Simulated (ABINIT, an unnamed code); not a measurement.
# P2Ru (Pnnm): one start, several treatments of the self-energy

Aim: compare treatments of exchange, screening and correlation for the gap of P2Ru (Pnnm).

Calculated with ABINIT 10.8.3; LDA and many-body steps on it, plane waves.

### 1. The starting structure

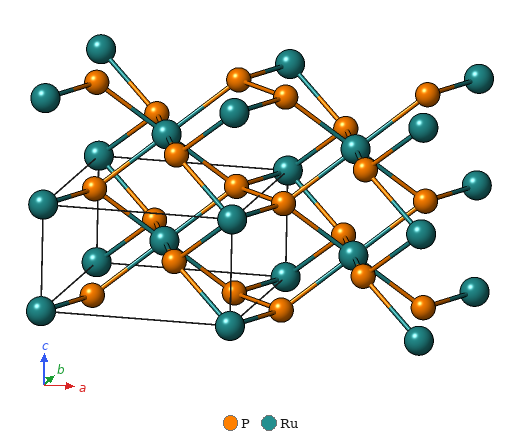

The starting structure, seen slightly off an axis (phosphorus orange, ruthenium teal). 2×1×2 cells are drawn. Some periodic images of atoms are drawn too.

The cell and positions come from the Crystallography Open Database and are kept as given unless a step says otherwise.

### 2. Empty states on the mesh, 4×2×4 mesh, 447 bands

This step: ABINIT 10.8.3; DFT, LDA, plane waves, norm-conserving pseudopotentials.

The sums over transitions need many empty states on a uniform mesh; this step solves for them.

run.abi reads:

```
acell 3*1.0 Angstrom
rprim 
  5.116900000000 0.000000000000 0.000000000000
  0.000000000000 5.891500000000 0.000000000000
  0.000000000000 0.000000000000 2.870900000000
ntypat 2
znucl 15 44
natom 6
typat 1 1 1 1 2 2
xred 
  0.161700000000 0.372700000000 0.000000000000
  0.838300000000 0.627300000000 0.000000000000
  0.661700000000 0.127300000000 0.500000000000
  0.338300000000 0.872700000000 0.500000000000
  0.000000000000 0.000000000000 0.000000000000
  0.500000000000 0.500000000000 0.500000000000
pp_dirpath "pseudos"
pseudos "P.upf, Ru.upf"
ecut 40
ngkpt 4 2 4
nshiftk 1
shiftk 0 0 0
kptopt 1
chksymbreak 0
iscf -2
irdden 1
istwfk *1
nband 447
nbdbuf 40
tolwfr 1e-09
nstep 60
prtvol 0
indata_prefix "in"
outdata_prefix "out"
tmpdata_prefix "tmp"
```

The run is started by

```sh
OMP_NUM_THREADS=1 mpirun -n 16 abinit run.abi > log
```

Numbers of over 12 decimals in the logs are rounded to 6 here.

What it wrote:

```text
.Version 10.8.3 of ABINIT. v10.8.2 released Aug 2026.

 Symmetries : space group Pn n m (# 58); Bravais oP (primitive ortho.)
[... echo of the input left out ...]
== DATASET  1 ==================================================================
-   mpi_nproc: 16, omp_nthreads: 1 (-1 if OMP is not activated)
-    --> not optimal distribution: autoparal keyword recommended in input file <--

--- !DatasetInfo
iteration_state: {dtset: 1, }
dimensions: {natom: 6, nkpt: 18, mband: 447, nsppol: 1, nspinor: 1, nspden: 1, mpw: 7104, }
cutoff_energies: {ecut:  40.0, pawecutdg:  -1.0, }
[...]
5.79848    5.80156    5.80304    5.80482    5.82078    5.82485    5.83085    5.83151
   5.84063    5.84535    5.85720    5.86755    5.87869    5.88330    5.88421    5.88658
   5.89022    5.92273    5.92417    5.92632    5.92934    5.94131    5.97159
 prteigrs : prtvol=0 or 1, do not print more k-points.

== END DATASET(S) ==============================================================
================================================================================

 -outvars: echo values of variables after computation  --------
            nband         447
             nkpt          18
          spgroup          58
 [... the other variables as echoed above ...]

 Calculation completed.
```

The job ended after 6.4 min (16 MPI ranks of Arm Neoverse V2, shared host; peak memory 2 GiB).

This step gave:

```
gap                                                           : 0.4607 eV
k of the valence top                                          : 0, 0.5, 0.5
k of the conduction bottom                                    : 0, 0, 0.25
least direct gap                                              : 1.336 eV
k points computed                                             : 18
lowest point of the top converged band, above the valence top : 138.2085 eV
```

On this mesh the gap is 0.461 eV.

The density comes from a self-consistent run that is not shown.

### 3. Screening, 4×2×4 mesh, 181 bands, screening to 176.9 eV

The RPA dielectric matrix is built and inverted for each q.

This step: RPA screening on LDA, plane waves, norm-conserving pseudopotentials.

run.abi: that of step 2 with these lines changed.

```diff
@@ -24,10 +24,11 @@
 chksymbreak 0
-iscf -2
-irdden 1
 istwfk *1
-nband 447
-nbdbuf 40
-tolwfr 1e-09
-nstep 60
-prtvol 0
+occopt 1
+irdwfk 1
+optdriver 3
+nband 181
+ecuteps 6.5
+inclvkb 2
+awtr 1
+symchi 1
 indata_prefix "in"
```

What it wrote:

```text
.Version 10.8.3 of ABINIT. v10.8.2 released Aug 2026.

 Symmetries : space group Pn n m (# 58); Bravais oP (primitive ortho.)
[... echo of the input left out ...]
== DATASET  1 ==================================================================
-   mpi_nproc: 16, omp_nthreads: 1 (-1 if OMP is not activated)

--- !DatasetInfo
iteration_state: {dtset: 1, }
dimensions: {natom: 6, nkpt: 18, mband: 181, nsppol: 1, nspinor: 1, nspden: 1, mpw: 7104, }
cutoff_energies: {ecut:  40.0, pawecutdg:  -1.0, }
electrons: {nelect:   5.20000000E+01, charge:   0.00000000E+00, occopt:   1.00000000E+00, tsmear:   1.00000000E-02, }

 SCREENING: Calculation of the susceptibility and dielectric matrices

 Based on a program developped by R.W. Godby, V. Olevano, G. Onida, and L. Reining.
 Incorporated in ABINIT by V. Olevano, G.-M. Rignanese, and M. Torrent.
.Using double precision arithmetic ; gwpc =  8

[... cell and pseudopotentials left out ...]
--------------------------------------------------------------------------------

 ==== K-mesh for the wavefunctions ====
 Number of points in the irreducible wedge :    18
[... list of points left out ...]
 Together with  8 symmetry operations and time-reversal symmetry
 yields    32 points in the full Brillouin Zone.

 ==== Q-mesh for the screening function ====
 Number of points in the irreducible wedge :    18
[... list of points left out ...]
 Together with  8 symmetry operations and time-reversal symmetry
 yields    32 points in the full Brillouin Zone.

 setmesh: FFT mesh size selected  =    48x   54x   30
          total number of points  =        77760

 vcoul_init : cutoff-mode = AUXILIARY_FUNCTION
 q-points for optical limit:   1
     1)      0.000010    0.000020    0.000030

- screening: taking advantage of time-reversal symmetry
- Maximum band index for partially occupied states nbvw = 26
- Remaining bands to be divided among processors   nbcw = 155
- Number of bands treated by each node ~9

 Number of electrons calculated from density =   52.0000; Expected =   52.0000
 average of density, n =  0.089034
 r_s =    1.3893
 omega_plasma =   28.7828 [eV]

 calculating chi0 at frequencies [eV] :
  1    0.000000E+00    0.000000E+00
  2    0.000000E+00    2.878283E+01

--------------------------------------------------------------------------------
  q-point number  1        q = ( 0.000000, 0.000000, 0.000000) [r.l.u.]
--------------------------------------------------------------------------------
[... chi0 elements left out ...]
 For q-point:  0.000010 0.000020 0.000030
  dielectric constant =  14.6052
  dielectric constant without local fields =  15.4881

  Average fulfillment of the sum rule on Im[epsilon] for q-point    1 :     73.83  [%]
[... wings left out ...]
  q-point number  2        q = ( 0.250000, 0.000000, 0.000000) [r.l.u.]
--------------------------------------------------------------------------------
[... chi0 elements left out ...]
  Average fulfillment of the sum rule on Im[epsilon] for q-point    2 :     82.69  [%]

 [... 16 further q-points ...]
```

It took 3.8 min on 16 MPI ranks; peak memory 15 GiB; 61 min of CPU time.

Numbers from this step:

```
ε∞ with local fields, on this mesh, along the program's q direction : 14.61
the same without local fields                                       : 15.49
plasma frequency                                                    : 28.78 eV
plane waves in the screening matrix                                 : 449
```

Local fields lower ε∞ by 6 %. On a Γ-centred mesh this coarse the value itself is usually too large, while a short band sum pulls it down.

### 4. G0W0, Godby-Needs plasmon pole

The self-energy is evaluated for the states that the input lists, and the levels follow from it, in one-shot runs by the linearised quasiparticle equation.

This step: G0W0 on LDA, plane waves, norm-conserving pseudopotentials.

run.abi: that of step 3 with these lines changed.

```diff
@@ -27,8 +27,19 @@
 irdwfk 1
-optdriver 3
+optdriver 4
 nband 181
+gwcalctyp 0
+ecutsigx 40
+symsigma 1
+nkptgw 3
+kptgw 
+  0.0000000000 0.5000000000 0.5000000000
+  0.0000000000 0.0000000000 0.2500000000
+  0.0000000000 0.0000000000 0.0000000000
+bdgw 
+  25 28
+  25 28
+  25 28
 ecuteps 6.5
-inclvkb 2
-awtr 1
-symchi 1
+irdscr 1
+ppmodel 1
 indata_prefix "in"
```

What it wrote:

```text
.Version 10.8.3 of ABINIT. v10.8.2 released Aug 2026.

 Symmetries : space group Pn n m (# 58); Bravais oP (primitive ortho.)
[... echo of the input left out ...]
== DATASET  1 ==================================================================
-   mpi_nproc: 16, omp_nthreads: 1 (-1 if OMP is not activated)

--- !DatasetInfo
iteration_state: {dtset: 1, }
dimensions: {natom: 6, nkpt: 18, mband: 181, nsppol: 1, nspinor: 1, nspden: 1, mpw: 7104, }
cutoff_energies: {ecut:  40.0, pawecutdg:  -1.0, }
electrons: {nelect:   5.20000000E+01, charge:   0.00000000E+00, occopt:   1.00000000E+00, tsmear:   1.00000000E-02, }

 SIGMA: Calculation of the GW corrections

 Based on a program developped by R.W. Godby, V. Olevano, G. Onida, and L. Reining.
 Incorporated in ABINIT by V. Olevano, G.-M. Rignanese, and M. Torrent.
.Using double precision arithmetic ; gwpc =  8

[... cell and pseudopotentials left out ...]
--------------------------------------------------------------------------------

 ==== K-mesh for the wavefunctions ====
 Number of points in the irreducible wedge :    18
[... list of points left out ...]
 Together with  8 symmetry operations and time-reversal symmetry
 yields    32 points in the full Brillouin Zone.

 ==== Q-mesh for screening function ====
 Number of points in the irreducible wedge :    18
[... list of points left out ...]
 Together with  8 symmetry operations and time-reversal symmetry
 yields    32 points in the full Brillouin Zone.

 vcoul_init : cutoff-mode = AUXILIARY_FUNCTION
 q-points for optical limit:   1
     1)      0.000010    0.000020    0.000030
 setmesh: FFT mesh size selected  =    60x   64x   32
          total number of points  =       122880

 Number of electrons calculated from density =   52.0000; Expected =   52.0000
 average of density, n =  0.089034
 r_s =    1.3893
 omega_plasma =   28.7828 [eV]

 === KS Band Gaps ===
  >>>> For spin  1
   Minimum direct gap =   1.3356 [eV], located at k-point      :   0.0000  0.5000  0.5000
   Fundamental gap    =   0.4606 [eV], Top of valence bands at :   0.0000  0.5000  0.5000
                                       Bottom of conduction at :   0.0000  0.0000  0.2500
 SIGMA fundamental parameters:
 PLASMON POLE MODEL  1
 number of plane-waves for SigmaX                 7043
 number of plane-waves for SigmaC and W            449
 number of plane-waves for wavefunctions          7043
 number of bands                                   181
 number of independent spin polarizations            1
 number of spinorial components                      1
 number of k-points in IBZ                          18
 number of q-points in IBZ                          18
 number of symmetry operations                       8
 number of k-points in BZ                           32
 number of q-points in BZ                           32
 number of frequencies for dSigma/dE                 9
 frequency step for dSigma/dE [eV]                0.25
 number of omega for Sigma on real axis              0
 max omega for Sigma on real axis  [eV]           0.00
 zcut for avoiding poles [eV]                     0.10

 EPSILON^-1 parameters (SCR file):
 dimension of the eps^-1 matrix on file            449
 dimension of the eps^-1 matrix used               449
 number of plane-waves for wavefunctions          7043
 number of bands                                   181
 number of q-points in IBZ                          18
 number of frequencies                               2
 number of real frequencies                          1
 number of imag frequencies                          1

 matrix elements of self-energy operator (all in [eV])

 Perturbative Calculation

--- !SelfEnergy_ee
iteration_state: {dtset: 1, }
kpoint     : [   0.000,    0.500,    0.500, ]
spin       : 1
KS_gap     :    1.336
QP_gap     :    2.464
Delta_QP_KS:    1.128
data: !SigmaeeData |
     Band     E0 <VxcDFT>   SigX SigC(E0)      Z dSigC/dE  Sig(E)    E-E0       E
       25  10.503 -13.249 -14.822   1.235   0.797  -0.255 -13.518  -0.269  10.234
       26  10.503 -13.249 -14.822   1.235   0.797  -0.255 -13.518  -0.269  10.234
       27  11.838 -19.937 -15.807  -3.016   0.772  -0.295 -19.078   0.860  12.698
       28  11.838 -19.937 -15.807  -3.016   0.772  -0.295 -19.078   0.860  12.698

--- !SelfEnergy_ee
iteration_state: {dtset: 1, }
kpoint     : [   0.000,    0.000,    0.250, ]
spin       : 1
KS_gap     :    1.342
QP_gap     :    2.030
Delta_QP_KS:    0.688
data: !SigmaeeData |
     Band     E0 <VxcDFT>   SigX SigC(E0)      Z dSigC/dE  Sig(E)    E-E0       E
       25   9.444 -16.029 -17.715   1.930   0.786  -0.272 -15.837   0.191   9.635
       26   9.621 -14.830 -16.920   2.035   0.786  -0.273 -14.873  -0.043   9.577
[...]
--- !SelfEnergy_ee
iteration_state: {dtset: 1, }
kpoint     : [   0.000,    0.000,    0.000, ]
spin       : 1
KS_gap     :    1.832
QP_gap     :    1.317
Delta_QP_KS:   -0.515
data: !SigmaeeData |
     Band     E0 <VxcDFT>   SigX SigC(E0)      Z dSigC/dE  Sig(E)    E-E0       E
[...]
26  10.237 -20.759 -24.117   4.073   0.765  -0.308 -20.212   0.547  10.784
       27  12.069 -12.396  -8.812  -3.544   0.792  -0.263 -12.365   0.032  12.100
       28  13.580 -12.538  -8.136  -4.343   0.785  -0.274 -12.492   0.046  13.626

== END DATASET(S) ==============================================================
================================================================================

 -outvars: echo values of variables after computation  --------
           etotal      0.0000000000E+00
            nband         181
             nkpt          18
          spgroup          58
 [... the other variables as echoed above ...]

 Calculation completed.
```

Run time: 28 s. Hardware: 16 MPI ranks; peak memory 9.4 GiB.

Numbers from this step:

| Item | Value |
| --- | --- |
| G0W0 gap on the points computed | 0.8230 eV |
| starting gap on the mesh | 0.4607 eV |
| k of the valence top | 0, 0, 0 |
| k of the conduction bottom | 0, 0, 0.25 |
| Z at the valence top | 0.765 |
| Z at the conduction bottom | 0.778 |
| least direct G0W0 gap on the computed points | 1.316 eV |

The gap on the mesh goes from 0.46 eV to 0.82 eV, a correction of +0.36 eV.

### 5. G0W0, Hybertsen-Louie plasmon pole

run.abi: that of step 4 with these lines changed.

```diff
@@ -43,3 +43,3 @@
 irdscr 1
-ppmodel 1
+ppmodel 2
 indata_prefix "in"
```

What it wrote:

```text
.Version 10.8.3 of ABINIT. v10.8.2 released Aug 2026.

 Symmetries : space group Pn n m (# 58); Bravais oP (primitive ortho.)
[... echo of the input left out ...]
== DATASET  1 ==================================================================
-   mpi_nproc: 16, omp_nthreads: 1 (-1 if OMP is not activated)

--- !DatasetInfo
iteration_state: {dtset: 1, }
dimensions: {natom: 6, nkpt: 18, mband: 181, nsppol: 1, nspinor: 1, nspden: 1, mpw: 7104, }
cutoff_energies: {ecut:  40.0, pawecutdg:  -1.0, }
electrons: {nelect:   5.20000000E+01, charge:   0.00000000E+00, occopt:   1.00000000E+00, tsmear:   1.00000000E-02, }

 SIGMA: Calculation of the GW corrections

 Based on a program developped by R.W. Godby, V. Olevano, G. Onida, and L. Reining.
 Incorporated in ABINIT by V. Olevano, G.-M. Rignanese, and M. Torrent.
.Using double precision arithmetic ; gwpc =  8

[... cell and pseudopotentials left out ...]
--------------------------------------------------------------------------------

 ==== K-mesh for the wavefunctions ====
 Number of points in the irreducible wedge :    18
[... list of points left out ...]
 Together with  8 symmetry operations and time-reversal symmetry
 yields    32 points in the full Brillouin Zone.

 ==== Q-mesh for screening function ====
 Number of points in the irreducible wedge :    18
[... list of points left out ...]
 Together with  8 symmetry operations and time-reversal symmetry
 yields    32 points in the full Brillouin Zone.

 vcoul_init : cutoff-mode = AUXILIARY_FUNCTION
 q-points for optical limit:   1
     1)      0.000010    0.000020    0.000030
 setmesh: FFT mesh size selected  =    60x   64x   32
          total number of points  =       122880

 Number of electrons calculated from density =   52.0000; Expected =   52.0000
[...]
number of plane-waves for wavefunctions          7043
 number of bands                                   181
 number of q-points in IBZ                          18
 number of frequencies                               2
 number of real frequencies                          1
 number of imag frequencies                          1

 matrix elements of self-energy operator (all in [eV])

 Perturbative Calculation

--- !SelfEnergy_ee
iteration_state: {dtset: 1, }
kpoint     : [   0.000,    0.500,    0.500, ]
spin       : 1
KS_gap     :    1.336
QP_gap     :    2.719
Delta_QP_KS:    1.383
data: !SigmaeeData |
     Band     E0 <VxcDFT>   SigX SigC(E0)      Z dSigC/dE  Sig(E)    E-E0       E
       25  10.503 -13.249 -14.822   0.901   0.832  -0.202 -13.808  -0.558   9.944
       26  10.503 -13.249 -14.822   0.901   0.832  -0.202 -13.808  -0.558   9.944
       27  11.838 -19.937 -15.807  -3.130   0.824  -0.213 -19.113   0.824  12.663
[...]
--- !SelfEnergy_ee
iteration_state: {dtset: 1, }
kpoint     : [   0.000,    0.000,    0.250, ]
spin       : 1
KS_gap     :    1.342
QP_gap     :    2.192
Delta_QP_KS:    0.850
data: !SigmaeeData |
     Band     E0 <VxcDFT>   SigX SigC(E0)      Z dSigC/dE  Sig(E)    E-E0       E
[...]
--- !SelfEnergy_ee
iteration_state: {dtset: 1, }
kpoint     : [   0.000,    0.000,    0.000, ]
spin       : 1
KS_gap     :    1.832
QP_gap     :    1.361
Delta_QP_KS:   -0.471
data: !SigmaeeData |
     Band     E0 <VxcDFT>   SigX SigC(E0)      Z dSigC/dE  Sig(E)    E-E0       E
[...]
27  12.069 -12.396  -8.812  -3.829   0.829  -0.207 -12.599  -0.203  11.866
       28  13.580 -12.538  -8.136  -4.588   0.824  -0.214 -12.691  -0.153  13.427

== END DATASET(S) ==============================================================
================================================================================

 -outvars: echo values of variables after computation  --------
           etotal      0.0000000000E+00
            nband         181
             nkpt          18
          spgroup          58
 [... the other variables as echoed above ...]

 Calculation completed.
```

Elapsed: 27 s, on 16 MPI ranks; peak memory 8.6 GiB; 7 min of CPU time.

Numbers from this step:

```yaml
g0w0_gap_on_the_points_computed: 0.9630 eV
starting_gap_on_the_mesh: 0.4607 eV
k_of_the_valence_top: 0, 0, 0
k_of_the_conduction_bottom: 0, 0, 0.25
z_at_the_valence_top: 0.82
z_at_the_conduction_bottom: 0.827
least_direct_g0w0_gap_on_the_computed_points: 1.361 eV
```

Against G0W0 in ABINIT (4×2×4 mesh, 181 bands, screening to 176.9 eV, Godby-Needs plasmon pole), the gap moves by +0.140 eV.

[end of part 1 of 2]

[Paths, hosts, dates, memory and timing lines, banners, echoed tables and standing remarks are left out of the program output.]

[Logs are printed without paths, hosts, clocks, repeated set-up lines and the standing remarks that a program may print on its own settings, such as how far it seeks lower states.]

[Runs of the session that timed out or met a known fault of the program may be left out.]

[Hosts, paths, dates, database ids (printed as entryN), source tags and the programs' standing remarks are cut or masked in the printed files.]

[G0W0 gaps are taken among the corrected bands and points alone; a level outside them can change the order at an edge.]

[Where the unnamed code stands beside ABINIT at settings called matched, ABINIT's density can come from a denser mesh and the files from another edition; pairs whose starting gaps differed by over 0.03 eV were left out, so agreement reads better than it is.]
